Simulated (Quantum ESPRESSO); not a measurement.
## Li2O (Fm-3m): the LO frequency by hand

How high does the longitudinal optical mode of Li2O (Fm-3m) lie, given the transverse one, the Born charge and ε∞?

Calculated with Quantum ESPRESSO 7.5; DFT LDA, scalar-relativistic, plane waves, PseudoDojo norm-conserving pseudopotentials.

## (1) Set-up

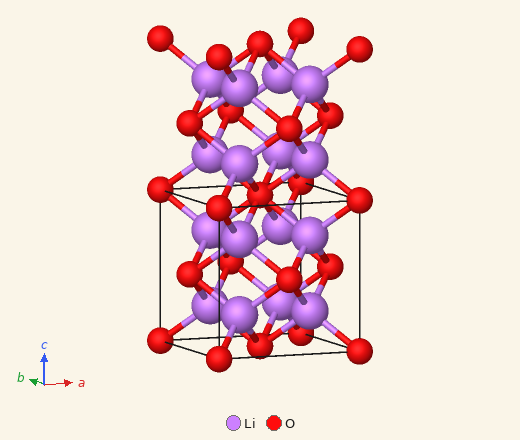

The starting structure, seen slightly off an axis (lithium purple, oxygen red). 1×1×2 cells are drawn. This picture shows the conventional cell, with its axes. Some periodic images of atoms are drawn too.

As a file:

```xyz
3
Lattice="-2.2455 0.0000 2.2455 0.0000 2.2455 2.2455 -2.2455 2.2455 0.0000" Properties=species:S:1:pos:R:3 pbc="T T T"
Li   -3.3683    3.3683    3.3683
Li   -1.1228    1.1228    1.1228
O     0.0000    0.0000    0.0000
```

This is the cell after its relaxation at this level of theory, not the database cell from which that began.

## (2) What the response run gave

A linear-response run on the relaxed cell, with the response to an electric field; only its zone-centre results are used. Cutoff 84 Ry, k mesh 12×12×12.

Output:

```text
[banners, grids, parts of the stress and lines that vanish by symmetry left out]
Program PHONON v.7.5
     Reading xml data from directory:

[...]
Exchange-correlation= PW
                           (   1   4   0   0   0   0   0)
[...]
kinetic-energy cut-off    =      84.0000  Ry
     charge density cut-off    =     336.0000  Ry
     convergence threshold     =      1.0E-18
[...]
Exchange-correlation= PW
                           (   1   4   0   0   0   0   0)
[...]
q = (   0.0000000   0.0000000   0.0000000 )
     49 Sym.Ops. (with q -> -q+G )
     G cutoff =  613.0302  (  16049 G-vectors)     FFT grid: ( 36, 36, 36)
     number of k points=    72
[...]
Mode symmetry, O_h (m-3m)  point group:
[...]
Dielectric constant
[...]
End of electric fields calculation
          Dielectric constant in cartesian axis
          (       2.897461117       0.000000000       0.000000000 )
          (       0.000000000       2.897461117       0.000000000 )
          (       0.000000000      -0.000000000       2.897461117 )
          Effective charges (d Force / dE) in cartesian axis without acoustic sum rule applied (asr)
           atom    1  Li    Mean Z*:        0.88897
      Ex  (        0.88897        0.00000        0.00000 )
      Ey  (        0.00000        0.88897       -0.00000 )
      Ez  (        0.00000        0.00000        0.88897 )
           atom    2  Li    Mean Z*:        0.88897
      Ex  (        0.88897        0.00000        0.00000 )
      Ey  (        0.00000        0.88897        0.00000 )
      Ez  (       -0.00000       -0.00000        0.88897 )
           atom    3  O     Mean Z*:       -1.77787
      Ex  (       -1.77787       -0.00000        0.00000 )
      Ey  (       -0.00000       -1.77787       -0.00000 )
      Ez  (        0.00000       -0.00000       -1.77787 )
          Effective charges Sum: Mean:        0.00007
[...]
Effective charges (d Force / dE) in cartesian axis with asr applied:
           atom    1  Li    Mean Z*:        0.88895
[...]
atom    2  Li    Mean Z*:        0.88895
[...]
atom    3  O     Mean Z*:       -1.77790
[...]
Representation #   1 modes #   1   2   3
[...]
End of self-consistent calculation
     Convergence has been achieved
     Representation #   2 modes #   4   5   6
[...]
End of self-consistent calculation
     Convergence has been achieved
     Representation #   3 modes #   7   8   9
[...]
End of self-consistent calculation
     Convergence has been achieved
[...]
Dielectric constant in cartesian axis
          (       2.897461117       0.000000000       0.000000000 )
          (       0.000000000       2.897461117       0.000000000 )
          (       0.000000000      -0.000000000       2.897461117 )
          Effective charges (d Force / dE) in cartesian axis without acoustic sum rule applied (asr)
           atom    1  Li    Mean Z*:        0.88897
      Ex  (        0.88897        0.00000        0.00000 )
      Ey  (        0.00000        0.88897       -0.00000 )
      Ez  (        0.00000        0.00000        0.88897 )
           atom    2  Li    Mean Z*:        0.88897
      Ex  (        0.88897        0.00000        0.00000 )
      Ey  (        0.00000        0.88897        0.00000 )
      Ez  (       -0.00000       -0.00000        0.88897 )
           atom    3  O     Mean Z*:       -1.77787
      Ex  (       -1.77787       -0.00000        0.00000 )
      Ey  (       -0.00000       -1.77787       -0.00000 )
      Ez  (        0.00000       -0.00000       -1.77787 )
          Effective charges Sum: Mean:        0.00007
[...]
Effective charges (d Force / dE) in cartesian axis with asr applied:
           atom    1  Li    Mean Z*:        0.88895
[...]
atom    2  Li    Mean Z*:        0.88895
[...]
atom    3  O     Mean Z*:       -1.77790
[...]
q = (    0.000000000   0.000000000   0.000000000 )
[...]
freq (    1) =       0.075060 [THz] =       2.503717 [cm-1]
     freq (    2) =       0.075060 [THz] =       2.503717 [cm-1]
     freq (    3) =       0.075060 [THz] =       2.503717 [cm-1]
     freq (    4) =      14.421417 [THz] =     481.046686 [cm-1]
     freq (    5) =      14.421417 [THz] =     481.046686 [cm-1]
     freq (    6) =      14.421417 [THz] =     481.046686 [cm-1]
     freq (    7) =      16.872609 [THz] =     562.809652 [cm-1]
     freq (    8) =      16.872609 [THz] =     562.809652 [cm-1]
     freq (    9) =      16.872609 [THz] =     562.809652 [cm-1]
[...]
Mode symmetry, O_h (m-3m)  point group:
     freq (   1-   3) =          2.5  [cm-1]   --> T_1u G_15  G_4- I
     freq (   4-   6) =        481.0  [cm-1]   --> T_1u G_15  G_4- I
     freq (   7-   9) =        562.8  [cm-1]   --> T_2g G_25' G_5+ R

   JOB DONE.
```

| quantity | value |
| --- | --- |
| cell volume Ω (Å³) | 22.646 |
| mass of Li (u) | 6.940 |
| mass of O (u) | 15.999 |
| Born charge of Li, raw (e) | 0.889 |
| Born charge of O, raw (e) | -1.778 |
| ε∞ | 2.897 |
| ω(TO) after the sum rule (cm⁻¹) | 481.0 |

## (3) The calculation

The charges must sum to zero over the cell; taking off their mean, 0.000 e, leaves Z* = -1.778 e on O. In the polar mode O moves against the two Li, so the reduced mass is μ = 16.00 × 13.88 / 29.88 = 7.432 u.

A longitudinal wave builds up a field that adds to the restoring force: ω(LO)² = ω(TO)² + 4π Z*² / (μ Ω ε∞), in Hartree atomic units. With μ = 13548 electron masses and Ω = 152.82 bohr³ the second term is 6.6214e-06 Ha², or 318945 cm⁻² (1 Ha = 219474.6 cm⁻¹).

So ω(LO) = √(231399 + 318945) = 741.9 cm⁻¹, and by the Lyddane-Sachs-Teller relation ε₀ = ε∞ (ω(LO)/ω(TO))² = 6.89.

## (4) Check against the program

The analysis program adds the same non-analytic term to the full matrix, here for q along (1 0 0).

Output:

```text
[banners, grids, parts of the stress and lines that vanish by symmetry left out]
[banner, memory and clock lines left out]
Program DYNMAT v.7.5

     Reading Dynamical Matrix from file g.dyn
     ...Force constants read
     ...epsilon and Z* read

     Polarizability (A^3 units)
     multiply by 0.612562 for Clausius-Mossotti correction
         3.419479    0.000000    0.000000
         0.000000    3.419479   -0.000000
         0.000000    0.000000    3.419479

     IR activities are in (D/A)^2/amu units

# mode   [cm-1]    [THz]      IR
    1     -0.00   -0.0000    0.0000
    2     -0.00   -0.0000    0.0000
[...]
8    562.80   16.8723    0.0000
    9    741.85   22.2400    9.8122

[end of the log left out, with the tail of the file of modes that dynmat.x writes under the same name]
```

ε₀ comes from the program's run without a direction of q.

| quantity | by hand | program |
| --- | --- | --- |
| ω(LO) (cm⁻¹) | 741.9 | 741.9 |
| ε₀ | 6.89 | 6.89 |

## (5) Outcome

```json
{
  "TO mode": "481.0 cm⁻¹",
  "LO mode": "741.9 cm⁻¹",
  "static dielectric constant": "6.891"
}
```

In words: The LO mode of Li2O (Fm-3m) lies at 742 cm⁻¹, 261 cm⁻¹ above the TO mode; the formula meets the program within 0.1 cm⁻¹, as it must for a cubic crystal with one polar mode. ω(LO)² − ω(TO)² goes with Z*²/ε∞: an error of 5 % in ε∞ would move the LO mode by 10.3 cm⁻¹, and semilocal functionals tend to overestimate ε∞. These are harmonic values at zero temperature, at the volume of this functional, for the structure held cubic; stability elsewhere in the zone is no part of this calculation.

Measured cost of this study's runs, whether or not they are used above (LDA, Li2O, 3 atoms, k-mesh 12×12×12, cutoff 84 Ry), on shared hosts:

| program | run | hardware | runs | wall time |
| --- | --- | --- | --- | --- |
| Quantum ESPRESSO's pw.x | SCF | 4 MPI ranks of Arm Neoverse V2 | 1 | 6 s |
| Quantum ESPRESSO's ph.x | phonons by linear response | 4 MPI ranks of Arm Neoverse V2 | 1 | 94 s |
| Quantum ESPRESSO's dynmat.x | zone-centre modes, IR and Raman | 1 thread of Arm Neoverse V2 | 2 | 0.47 s each |

Each time is that of one step. Some steps read the files of earlier runs, which need not all be listed here.

[Host names and launcher messages were left out of these logs when they were recorded.]

[Logs are printed without paths, hosts, clocks, repeated set-up lines and the standing remarks that a program may print on its own settings, such as how far it seeks lower states.]

[Hosts, paths, dates, database ids (printed as entryN), source tags and the programs' standing remarks are cut or masked in the printed files.]
